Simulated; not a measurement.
# Quasiparticle gap of Te2Mo (layers cut from the bulk crystal), part 2 of 2

Aim: the quasiparticle gap of Te2Mo (layers cut from the bulk crystal), starting from PBEsol.

PBEsol, then G0W0 on it, plane waves, PAW. Known limits of the many-body steps: finite bands, screening cutoff and k mesh; no spin-orbit coupling in G0W0.

So far. Step 2 (Relaxation): The program's warnings for this run: band table not solved further. Step 3 (The PBEsol band structure): Over mesh and path the gap is 1.271 eV, from k = (0.333, 0.333, 0.000) to k = (0.167, 0.167, 0.000). The least direct gap found is 1.320 eV, at k = (0.333, 0.333, 0.000).

In doubt: masses and optical values from hybrid runs of this build are listed as unsure (in some of the runs), which bears on the screening that GW takes from such a start.

### 4. G0W0 on the 9×9×1 mesh

G0W0 replaces the xc potential by a self-energy built once from the orbitals of the start. Levels are corrected in the window of bands that the input names, at points of the mesh.

This step: G0W0 on PBEsol, plane waves, PAW.

Contents of input.yaml:

```yaml
crystal:
  lattice:
    - [3.4442427173, 0.0, 0.0]
    - [-1.7221213586, 2.98280169, 0.0]
    - [0.0, 0.0, 30.5]
  atoms:
    - { symbol: Te, position: [0.3333333333, 0.6666666667, 0.4404695171] }
    - { symbol: Mo, position: [0.6666666667, 0.3333333333, 0.5] }
    - { symbol: Te, position: [0.3333333333, 0.6666666667, 0.5595304829] }
  periodic: [true, true, false]
kpoints:
  mp_grid: { grid: [9, 9, 1] }
hamiltonian:
  xc: pbesol
scf:
  occupations: { method: fixed }
  convergence: { dr2_threshold: 1.0e-10 }
gw:
  n_empty_bands: 711
  ecut_chi: 100.0
  qp_bands: [v2, c2]
  qp_kpoints: band_edges
  screening: { model: contour_deformation }
```

Launch:

```console
$ dft run input.yaml --threads 32 --pin off --max-ram 129024MiB --backend cuda --events-out ev --progress --plain --runs-dir out --devices 1 --max-vram 157GiB  # rebuilt from the run's record
```

Numbers of over 12 decimals in the logs are rounded to 6 here.

Output:

```text
GPUs: using 1 of 1 available (devices: 1).
[...]
GPU FFT provider: cuFFT
GPU libraries: cuBLAS 13.8.1, cuFFT 12.4.0, cuSOLVER 12.3.2
[...]
Crystal: 3 atoms, lattice volume = 313.342 Å³
Basis set: ecut = 420 eV, 6089 PW (Γ)
Bands: 28, of which v1, the nominal top of the filled ones, is band 23 counted from 1 (22 counted from 0)
Symmetry: 12 space group operations
[...]
k-points: 12 of 81 (time reversal used)
[...]
GPU buffer pool allocated for 124416 grid points (all kernels)
[...]
SCF iter   1: F=—  HF=-18701.259101 eV  |F-HF|=—  |Δ(HF+E_count)|=         —  Δρ=2.89e-3  dr2=1.58e-2  ethr=1.77e-3  ⟨swp⟩=7.5  Hψ=1664  notcnv=0  defer=36
[...]
SCF iter  10: F=-18701.262551 eV  HF=-18701.262551 eV  |F-HF|=1.82e-11  |Δ(HF+E_count)|=  4.00e-11  Δρ=5.03e-8  dr2=9.48e-12  ethr=1.00e-12  ⟨swp⟩=20.2  Hψ=2275  notcnv=0
SCF 1 converged in 10 iterations: F = -18701.262551 eV  dr2 = 9.48e-12
[...]
the band table was solved once the SCF had ended and its energy, with any forces and stress, was formed, with the checks that follow a solve (2113 applications of the Hamiltonian). They found nothing against the state; the energy, forces and stress were not computed again (output.eigenvalues in the input reference)
[...]
NSCF: frozen V_eff on 12 k-points
G₀W₀ screening: q 1/12
[... further progress lines ...]
[...]
SCF converged after 10 iterations
Free energy (F): -18701.262551 eV
[...]
Internal energy: -18701.262551 eV  (E = F + TS)
E sigma→0 (E₀):  -18701.262551 eV
Fermi energy:    -4.885384 eV
[...]
--- Band table (eV; the first three rows and the last of 12) ---
[... rows of the band table ...]
  ° read free of the cell's end (the report's vacuum.weakly_bound_levels)
--- G₀W₀: contour deformation, 7 samples at zero and on the imaginary axis and 2 off it, 81 q-points, 711 empty bands' worth ---
  eigenvalues of the whole cell's RPA ε∞ on this k-mesh (on a slab, of 1 + 4πα/V) = 1.1996, 5.0972, 5.0972; static W/v taken at q = 0 is 0.403611
  bands read: the sum over 734 bands ends inside a degenerate multiplet in 1 slot, whose members it reads at an even weight; the widest, k=0: bands 734 to 735 (counted from 1) at 1/2 each
  gw.qp_kpoints: band_edges: 10 of 12 stored k-points solved, in 1 pass; an edge of the gap read off the rows below is read off those points alone
    valence top: of the k-points left out ik 5 came nearest to being solved in a further pass, in band 23 (counted from 1, as in the quasiparticle table): it holds the edge there only if its correction is more favourable than any solved in that band by at least 0.645 eV; those differ by 0.291 eV
    conduction bottom: of the k-points left out ik 5 came nearest to being solved in a further pass, in band 24 (counted from 1, as in the quasiparticle table): it holds the edge there only if its correction is more favourable than any solved in that band by at least 0.473 eV; those differ by 0.240 eV
    ik  band        ε_KS         Σx   Σc(E_QP)       V_xc       Z   E_QP_lin       E_QP  E_QP is
     1    22     -5.6050   -17.9366     0.9056   -16.8290  0.7206    -5.8082    -5.8070  root
     1    23     -5.5808   -17.9902     0.7423   -17.1698  0.6965    -5.6590    -5.6588  root
     1    24     -2.1558   -12.2807    -4.0207   -16.6611  0.6873    -1.7892    -1.7961  root
     1    25     -2.1469   -12.8814    -3.8986   -17.2353  0.7152    -1.6822    -1.6916  root
     2    22     -5.8794   -19.0609     1.1874   -17.8042  0.6884    -5.9489    -5.9487  root
     2    23     -5.7270   -18.3478     0.8315   -17.4634  0.6925    -5.7799    -5.7798  root
     2    24     -3.2614   -12.6650    -3.7448   -16.8467  0.7104    -2.8170    -2.8246  root
     2    25     -2.5788   -13.4255    -3.9081   -17.8770  0.7188    -2.0230    -2.0354  root
     3    22     -5.9762   -17.8191     0.9969   -16.7388  0.6870    -6.0600    -6.0597  root
     3    23     -5.3588   -18.1766     0.8353   -17.1848  0.7109    -5.5162    -5.5154  root
     3    24     -3.4011   -13.4725    -3.9343   -17.9109  0.7001    -2.8866    -2.8969  root
     3    25     -2.9351   -14.3924    -3.8215   -18.6898  0.6967    -2.4485    -2.4591  root
     4    22     -5.7829   -16.8721     0.9434   -15.7271  0.7050    -5.9862    -5.9845  root
     4    23     -5.0133   -16.9749     0.7225   -15.9690  0.7300    -5.2992    -5.2967  root
     4    24     -3.2083   -15.8703    -4.0217   -20.4915  0.6853    -2.5929    -2.6088  root
     4    25     -3.0843   -14.1638    -4.3270   -19.0335  0.6850    -2.5266    -2.5416  root
     6    22     -5.8775   -16.6761     1.2747   -14.9955  0.7254    -6.2897    -6.2833  root
     6    23     -5.4207   -18.8417     0.8167   -17.9668  0.6972    -5.4790    -5.4789  root
     6    24     -3.5749   -12.9352    -3.5719   -16.9603  0.7121    -3.1145    -3.1218  root
     6    25     -2.8666   -14.0550    -4.0683   -18.6062  0.6922    -2.3714    -2.3837  root
     7    22     -6.4090   -17.3564     1.5626   -15.4328  0.7066    -6.7762    -6.7698  root
     7    23     -5.1738   -17.7775     0.6386   -17.0036  0.7093    -5.3097    -5.3092  root
     7    24     -3.4173   -13.7808    -3.7787   -18.0610  0.7014    -2.9061    -2.9159  root
     7    25     -2.9788   -15.4520    -4.3943   -20.4316  0.6777    -2.3747    -2.3935  root
     8    22     -6.3864   -16.4456     1.3386   -14.7824  0.7035    -6.7190    -6.7110  root
     8    23     -5.0505   -17.1790     0.5267   -16.4893  0.7139    -5.2142    -5.2135  root
     8    24     -3.2390   -15.5060    -4.1186   -20.2100  0.6842    -2.6383    -2.6537  root
     8    25     -2.8365   -14.9765    -4.4424   -19.9738  0.6753    -2.2617    -2.2817  root
     9    22     -6.1567   -17.0303     1.4666   -15.1589  0.7171    -6.5685    -6.5613  root
     9    23     -5.2500   -18.3669     0.6004   -17.7176  0.6979    -5.2989    -5.2988  root
     9    24     -3.5601   -13.2223    -3.5676   -17.2493  0.7090    -3.0932    -3.1007  root
     9    25     -2.9207   -15.5870    -4.5041   -20.6838  0.6743    -2.3071    -2.3280  root
    10    22     -6.5953   -17.8586     1.7022   -15.8160  0.6976    -6.9416    -6.9356  root
    10    23     -5.0673   -17.8928     0.3496   -17.5086  0.6997    -5.1019    -5.1018  root
    10    24     -3.3667   -15.0035    -4.0005   -19.5562  0.6898    -2.8018    -2.8146  root
    10    25     -2.8251   -12.9428    -3.8907   -17.3626  0.7152    -2.2849    -2.2960  root
    11    22     -6.7348   -18.4375     1.7985   -16.3388  0.6889    -7.0398    -7.0350  root
    11    23     -4.8854   -18.0851     0.1606   -17.9319  0.6982    -4.8780    -4.8780  root
    11    24     -3.5638   -15.3242    -3.9224   -19.8189  0.6920    -2.9792    -2.9915  root
    11    25     -3.1098   -12.9047    -3.7952   -17.2361  0.7180    -2.5630    -2.5736  root
```

It took 32 s on 1 × NVIDIA GB200 with 32 threads of Arm Neoverse V2, shared host; peak memory 3.5 GiB.

This step gave:

* bands summed: 734
* plane waves in the screening matrix: 703
* q-points in the mesh: 81
* G0W0 gap over the corrected points: 1.756 eV
* k of the valence top: 0.3333, 0.3333, 0
* k of the conduction bottom: 0.1111, 0.2222, 0
* starting gap on the mesh: 1.310 eV
* Z at the valence top: 0.6982
* Z at the conduction bottom: 0.7121
* least direct G0W0 gap over the corrected points: 1.886 eV

Over 10 of 12 irreducible mesh points the G0W0 gap is 1.756 eV, from k = (0.333, 0.333, 0.000) to k = (0.111, 0.222, 0.000). The PBEsol gap of this run on the mesh is 1.310 eV. The two states that bound the G0W0 gap lie that far apart at the start, so the correction of the gap is 1.756 − 1.310 = +0.446 eV. The start of this run differs from the step before in mesh (6×6×1 and 9×9×1).

Labels follow the order of the start: v1 is the top filled band, c1 the lowest empty one; levels that stay degenerate share a row, the window can cut a multiplet, doubted levels are not marked in this list, bands outside the window were not corrected, and the list may be a part of the corrected levels. The levels before and after the correction (eV, zero at the valence-band top of each column):

|  | conduction bottom | valence top |
| --- | --- | --- |
| Kohn-Sham | 1.31 | 0.00 |
| G0W0 | 1.76 | 0.00 |

|  | level | occupation | energy (eV) |
| --- | --- | --- | --- |
| Kohn-Sham | (0.111 0.222 0) v2 | 2 | -0.992 |
| Kohn-Sham | (0.111 0.222 0) v1 | 2 | -0.535 |
| Kohn-Sham | (0.111 0.222 0) c1 | 0 | 1.310 |
| Kohn-Sham | (0.111 0.222 0) c2 | 0 | 2.019 |
| Kohn-Sham | (0.333 0.333 0) v2 | 2 | -1.849 |
| Kohn-Sham | (0.333 0.333 0) v1 | 2 | 0.000 |
| Kohn-Sham | (0.333 0.333 0) c1 | 0 | 1.322 |
| Kohn-Sham | (0.333 0.333 0) c2 | 0 | 1.776 |
| G0W0 | (0.111 0.222 0) v2 | 2 | -1.405 |
| G0W0 | (0.111 0.222 0) v1 | 2 | -0.601 |
| G0W0 | (0.111 0.222 0) c1 | 0 | 1.756 |
| G0W0 | (0.111 0.222 0) c2 | 0 | 2.494 |
| G0W0 | (0.333 0.333 0) v2 | 2 | -2.157 |
| G0W0 | (0.333 0.333 0) v1 | 2 | 0.000 |
| G0W0 | (0.333 0.333 0) c1 | 0 | 1.886 |
| G0W0 | (0.333 0.333 0) c2 | 0 | 2.304 |

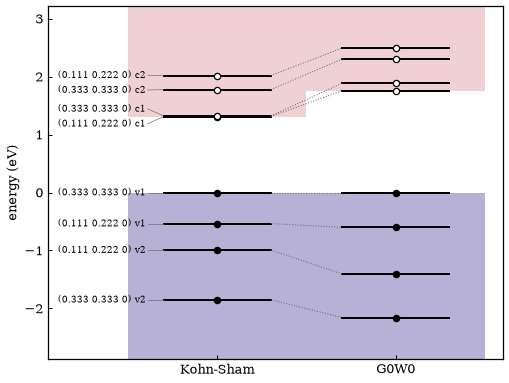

Levels before and after the correction. Shaded: valence and conduction bands. Filled marks are occupied levels, open marks empty ones.

The parts of the quasiparticle energy for the two states that bound the G0W0 gap, in eV on the run's own scale (QP = start + Σx + Σc − Vxc, with Σc at the quasiparticle energy):

| edge | k | band | start | Σx | Σc | Vxc | Z | QP |
| --- | --- | --- | --- | --- | --- | --- | --- | --- |
| valence top | (0.333, 0.333, 0.000) | 23 | −4.885 | −18.085 | 0.161 | −17.932 | 0.698 | −4.878 |
| conduction bottom | (0.111, 0.222, 0.000) | 24 | −3.575 | −12.935 | −3.572 | −16.960 | 0.712 | −3.122 |

### 5. Spin-orbit coupling

This run has two-component orbitals with spin-orbit coupling.

This step: DFT, PBEsol with spin-orbit coupling, plane waves, PAW.

input.yaml, the sections that differ from step 4:

```yaml
kpoints:
  mp_grid: { grid: [6, 6, 1] }
  band_path:
    path:
      - [0.0, 0.0, 0.0]
      - [0.5, 0.0, 0.0]
      - [0.3333333333, 0.3333333333, 0.0]
      - [0.1666666667, 0.1666666667, 0.0]
    npoints: 1
scf:
  occupations: { method: fermi_dirac, width: 0.02 }
  n_extra_bands: 10
magnetization:
  noncollinear: true
  spin_orbit: true
output:
  eigenvalues: true
  forces: true
  stress: true
# crystal, hamiltonian: as in step 4
# gw: removed
```

Output:

```text
[...]
GPUs: using 1 of 1 available (devices: 1).
[...]
non-collinear run that drives no moment, with spin-orbit: no starting moment large enough to seed its density (crystal.atoms[].spin), no starting occupations that ask for one, no magnetisation constraint and no magnetic field, so the semilocal B_xc is pinned to zero
[...]
GPU FFT provider: cuFFT
GPU libraries: cuBLAS 13.8.1, cuFFT 12.4.0, cuSOLVER 12.3.2
[...]
Crystal: 3 atoms, lattice volume = 313.342 Å³
Basis set: ecut = 420 eV, 6089 PW (Γ), exchange–correlation on 48×48×432 points (8 copies of the dense FFT grid, shifted against one another)
Bands: 56, of which v1, the nominal top of the filled ones, is band 46 counted from 1 (45 counted from 0)
Symmetry: 12 space group operations + 12 with time reversal
[...]
k-points: 7 of 36 (time reversal used)
Projection manifold: j_resolved (fully-relativistic pseudo-atomic orbitals)
[...]
GPU buffer pool allocated for 124416 grid points (all kernels)
[...]
SCF iter   1: F=—  HF=-18708.450020 eV  |F-HF|=—  |Δ(HF+E_count)|=         —  Δρ=2.39e-2  dr2=2.42e0  dr2_m=0.00e0 (ungated)  ethr=3.10e-3  |M|=0.00e0 ∫|m|=0.00e0 μB  |m|>n=0.0e0 m-floor=0.0e0 τ_xc=0.0e0  β_m=0.30  ⟨swp⟩=19.7  Hψ=3054  notcnv=0
[...]
spin=Noncollinear: Resta preconditioning applied to the charge; magnetization (m_x, m_y, m_z) channels mix plain (no charge-response kernel on spin).
SCF iter   2: F=—  HF=-18707.911597 eV  |F-HF|=—  |Δ(HF+E_count)|=   5.38e-1  Δρ=1.09e-2  dr2=8.30e-1  dr2_m=0.00e0 (ungated)  ethr=3.10e-3  |M|=0.00e0 ∫|m|=0.00e0 μB  |m|>n=0.0e0 m-floor=0.0e0 τ_xc=0.0e0  β_m=0.38  ⟨swp⟩=3.1  Hψ=781  notcnv=0  defer=22
[...]
SCF iter   9: F=-18707.703877 eV  HF=-18707.703877 eV  |F-HF|=2.43e-9  |Δ(HF+E_count)|=   1.13e-7  Δρ=1.38e-6  dr2=9.57e-9  dr2_m=0.00e0 (ungated)  ethr=2.17e-10  |M|=0.00e0 ∫|m|=0.00e0 μB  |m|>n=0.0e0 m-floor=0.0e0 τ_xc=0.0e0  ⟨swp⟩=23.1  Hψ=2476  notcnv=0
SCF 1 converged in 9 iterations: F = -18707.703877 eV  dr2 = 9.57e-9
[...]
SCF converged after 9 iterations
Magnetization: |M| = 0.0000 μB,  M = (+0.0000, +0.0000, +0.0000) μB
Absolute magnetization: 0.0000 μB (∫|m|)
  site 0: m = (+0.0000, +0.0000, +0.0000) μB, |m| = 0.0000 μB  (R = 1.11 Å)
  site 1: m = (+0.0000, +0.0000, +0.0000) μB, |m| = 0.0000 μB  (R = 1.11 Å)
  site 2: m = (+0.0000, +0.0000, +0.0000) μB, |m| = 0.0000 μB  (R = 1.11 Å)
Free energy (F): -18707.703877 eV
[...]
Internal energy: -18707.703877 eV  (E = F + TS)
E sigma→0 (E₀):  -18707.703877 eV
Fermi energy:    -4.207907 eV
[...]
--- Forces (eV/Å), atoms counted from 1 ---
  atom   1  Te    -0.00000000    -0.00000000    -0.10167562
  atom   2  Mo     0.00000000     0.00000000     0.00000000
  atom   3  Te    -0.00000000    -0.00000000     0.10167562
  max |Σ_I F_I| component: 1.39e-17 eV/Å
--- 2D stress c σ (N/m, compression-positive) ---
        1.811862       0.000000       0.000000
        0.000000       1.811862       0.000000
        0.000000       0.000000       0.000000
  P = ½ c Tr σ = 1.8119 N/m
--- Band table (eV; the first three rows and the last of 7) ---
[... rows of the band table ...]
  ° read free of the cell's end (the report's vacuum.weakly_bound_levels)
```

It took 1.7 s on 1 × NVIDIA GB200 with 32 threads; peak memory 1.3 GiB.

Numbers from this step:

```yaml
gap: 1.119 eV
valence_top_at: K
conduction_bottom_at: k = (0.167, 0.167, 0.000)
least_direct_gap: 1.183 eV
cell_height: 30.50 Å
thickness_between_outer_atoms: 3.631 Å
ionisation_potential_top_face: 4.756 eV
electron_affinity_top_face: 3.637 eV
```

Over mesh and listed points the gap is 1.119 eV, from k = (0.333, 0.333, 0.000) to k = (0.167, 0.167, 0.000). The least direct gap found is 1.183 eV, at k = (0.333, 0.333, 0.000). PBEsol+SOC against PBEsol: 1.119 − 1.271 = −0.152 eV, with the same mesh, set of files (read in its fully relativistic form for the spin-orbit run) and cutoff, and both edges at the same k points. The spin-orbit run sees mesh and listed points alone, so its gap is an upper bound: the coupling can move an edge off these points, the more so as this crystal has no centre of inversion, and the change over the zone, its sign included where it is small, is not known.

### 6. The runs together

Each gap is the least one over the points named; times are wall times on shared hosts, not benchmarks. A G0W0 time includes the run's own self-consistent start. Runs with listed points see these and the mesh alone, so an edge that moves elsewhere is missed. Rows marked * are further runs, not shown as steps, whose inputs differ from the G0W0 step on the same start in the columns given; solver thresholds can differ too.

| level | mesh | files, cutoff | bands summed, screening | points | gap (eV) | valence top | conduction bottom | least direct gap (eV) | time |
| --- | --- | --- | --- | --- | --- | --- | --- | --- | --- |
| PBEsol | 6×6×1 | soft_2 PAW, 420 eV | - | mesh and path | 1.271 | (0.333, 0.333, 0.000) | (0.167, 0.167, 0.000) | 1.320 | 1.6 s |
| PBEsol+SOC | 6×6×1 | soft_2 PAW, 420 eV | - | mesh and listed points | 1.119 | (0.333, 0.333, 0.000) | (0.167, 0.167, 0.000) | 1.183 | 1.7 s |
| G0W0@PBEsol* | 9×9×1 | soft_2 PAW, 420 eV | 313, 55 eV | 10 of 12 irreducible mesh points | 1.741 | (0.333, 0.333, 0.000) | (0.111, 0.222, 0.000) | 1.888 | 8.1 s |
| G0W0@PBEsol | 9×9×1 | soft_2 PAW, 420 eV | 734, 100 eV | 10 of 12 irreducible mesh points | 1.756 | (0.333, 0.333, 0.000) | (0.111, 0.222, 0.000) | 1.886 | 32 s |

### 7. What came out

| Property | Result |
| --- | --- |
| PBEsol gap over mesh and path | 1.271 eV, from k = (0.333, 0.333, 0.000) to k = (0.167, 0.167, 0.000) |
| G0W0@PBEsol gap over 10 of 12 irreducible mesh points | 1.756 eV, from k = (0.333, 0.333, 0.000) to k = (0.111, 0.222, 0.000) |
| PBEsol+SOC gap over mesh and listed points | 1.119 eV |
| GW settings | 9×9×1 mesh, 711 empty bands, screening to 100 eV |
| known limits | finite bands, screening cutoff and k mesh; no spin-orbit coupling in G0W0 |

What this shows: Over 10 of 12 irreducible mesh points the G0W0 gap is 1.756 eV, from k = (0.333, 0.333, 0.000) to k = (0.111, 0.222, 0.000). The PBEsol gap of this run on the mesh is 1.310 eV. The two states that bound the G0W0 gap lie that far apart at the start, so the correction of the gap is 1.756 − 1.310 = +0.446 eV. The valence state moves by −4.878 − (−4.885) = +0.007 eV and the conduction state by −3.122 − (−3.575) = +0.453 eV, on the run's own scale; with 313 bands the edge states move by +0.260 and +0.690 eV, so the split between the edges depends on the bands and cutoff. Over mesh and path, PBEsol puts the conduction bottom at k = (0.167, 0.167, 0.000), where no G0W0 correction was computed. The G0W0 gap over the whole zone is therefore not known from this run; at its settings it can only be equal to or under the 1.756 eV found, and no correction is carried over from another point. For the start itself the gap is 1.271 eV over mesh and path and 1.310 eV on the mesh of the G0W0 run, in runs that differ in mesh (6×6×1 and 9×9×1). From 313 bands and 55 eV to 734 bands and 100 eV the gap moves by 1.756 − 1.741 = +0.015 eV; bands and screening cutoff rise together, so their parts are not told apart. Two runs can't test a law of convergence, so the limit is not known. G0W0 on other starts in this series, not shown as steps and not all at these settings: 1.999 eV on HSE06 (9×9×1, soft_2 PAW, 353 bands, 60 eV). PBEsol+SOC against PBEsol: 1.119 − 1.271 = −0.152 eV, with the same mesh, set of files (read in its fully relativistic form for the spin-orbit run) and cutoff, and both edges at the same k points. The spin-orbit run sees mesh and listed points alone, so its gap is an upper bound: the coupling can move an edge off these points, the more so as this crystal has no centre of inversion, and the change over the zone, its sign included where it is small, is not known. What spin-orbit coupling does to the G0W0 levels was not computed, so no sum with the G0W0 gap is formed. The G0W0 runs are scalar-relativistic. No pair of G0W0 runs that differ in the mesh alone is shown (9×9×1 is a supercell whose nearest images lie 31 Å apart), so the error from the mesh is not known here. G0W0 is shown with one set of atomic data (soft_2 PAW), so the error from the files is not known here.

[Paths, hosts, dates, memory and timing lines, banners, echoed tables and standing remarks are left out of the program output.]

[Logs are printed without paths, hosts, clocks, repeated set-up lines and the standing remarks that a program may print on its own settings, such as how far it seeks lower states.]

[Runs of the session that timed out or met a known fault of the program may be left out.]

[Cells called generated may have been cut or substituted from an entry of the Crystallography Open Database or the Materials Project.]

[Hosts, paths, dates, database ids (printed as entryN), source tags and the programs' standing remarks are cut or masked in the printed files.]
